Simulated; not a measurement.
Consider EuCuAs, space group P6_3/mmc.

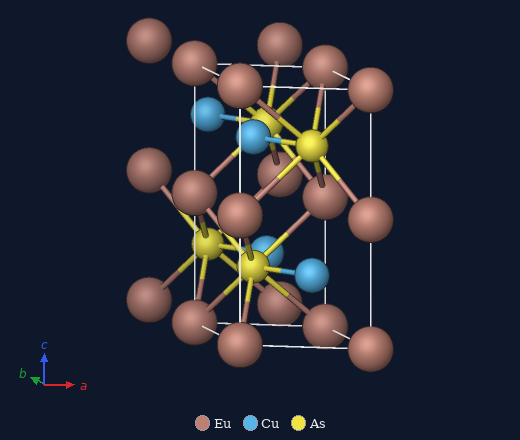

The structure (europium pink, copper blue, arsenic yellow). Bonds to atoms that aren't drawn are left out. 1×2×1 cells are drawn. Some periodic images of atoms are drawn too.

It takes space group P6_3/mmc (No. 194, hexagonal). Conventional cell: a = 4.199 Å, b = 4.199 Å, c = 8.334 Å, α = 90.00°, β = 90.00°, γ = 120.00°. Nearest to Eu lie 6 As at 3.20 Å and 6 Cu at 3.20 Å. Nearest to Cu lie 3 As at 2.42 Å and 6 Eu at 3.20 Å. As has 3 Cu at 2.42 Å and 6 Eu at 3.20 Å nearest. Farther neighbours are not listed.

```cif
data_structure
_symmetry_space_group_name_H-M 'P 1'
_symmetry_Int_Tables_number 1
_cell_length_a 4.1988
_cell_length_b 4.1988
_cell_length_c 8.3340
_cell_angle_alpha 90.000
_cell_angle_beta 90.000
_cell_angle_gamma 120.000
_cell_volume 127.24
loop_
_atom_site_label
_atom_site_type_symbol
_atom_site_fract_x
_atom_site_fract_y
_atom_site_fract_z
_atom_site_occupancy
Eu1 Eu 0.00000 0.00000 0.50000 1
Eu2 Eu 0.00000 0.00000 0.00000 1
Cu3 Cu 0.66667 0.33333 0.25000 1
Cu4 Cu 0.33333 0.66667 0.75000 1
As5 As 0.33333 0.66667 0.25000 1
As6 As 0.66667 0.33333 0.75000 1
```

Computed with an electronic-structure code: PBEsol with U = 6 eV on Eu f; plane-wave spin-polarised DFT, collinear, default PAW files, self-consistent single point. Settings: cutoff 420 eV, 12×12×6 k-mesh, Fermi-Dirac occupations, smearing width 0.05 eV, initial order antiferro +-, supercell matrix ([1, 0, 0], [0, 1, 0], [0, 0, 1]), start orbitals atoms, PAW set soft 2, starting moments 7 -7 0 0 0 0 μB. Functional: PBEsol with U = 6 eV on Eu f. The cell is a computed entry of a database, at its computed volume; whether it is the phase that this substance takes at low temperature was not checked, so the results belong to this structure alone. The 4f shell is half filled, so it carries no orbital moment to first order.

Question: Give the site moment at this level of theory.

By Hund's rule a half-filled 4f shell holds seven parallel spins, so Eu carries about 7 μB. Opposed moments of equal size cancel, so the cell has no net moment. Symmetry leaves 3 kinds of site among the 6 atoms, and equivalent atoms carry values of equal size. Of the site moment by atom, the largest in size is -6.92 μB, on Eu2.

Site moment by atom:

| atom | site moment (μB) |
| --- | --- |
| Eu1 | 6.92 |
| Eu2 | -6.92 |
| Cu3 | 0.00 |
| Cu4 | 0.00 |
| As5 | 0.00 |
| As6 | 0.00 |

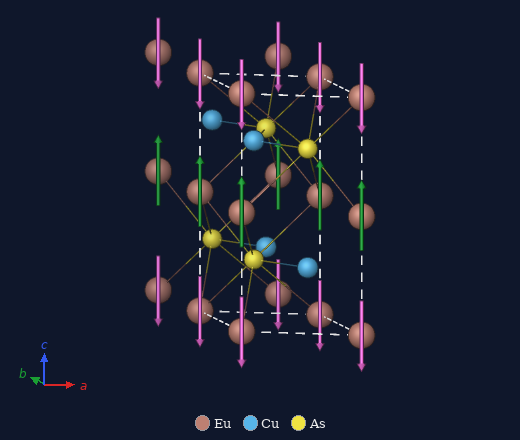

Site moment as arrows, the longest 6.92 μB. Up and down stand for the sign. Arrows give size and sign along the axis of quantisation, drawn up and down the page. The two directions have two colours.

Measured cost: 96 s on 4 threads of Arm Neoverse V2, shared host (SCF, PBEsol+U, spin-polarised, EuCuAs, 6 atoms, k-mesh 12×12×6, cutoff 420 eV).

[Logs and program files are shortened in this print: banners, set-up blocks, solver, clock and traceback lines can be left out without a mark of their own.]

[Logs are printed without paths, hosts, clocks, repeated set-up lines and the standing remarks that a program may print on its own settings, such as how far it seeks lower states.]

[Hosts, paths, dates, database ids (printed as entryN), source tags and the programs' standing remarks are cut or masked in the printed files.]

[Where a cell is said to come from a database of computed structures, the database is the Materials Project.]
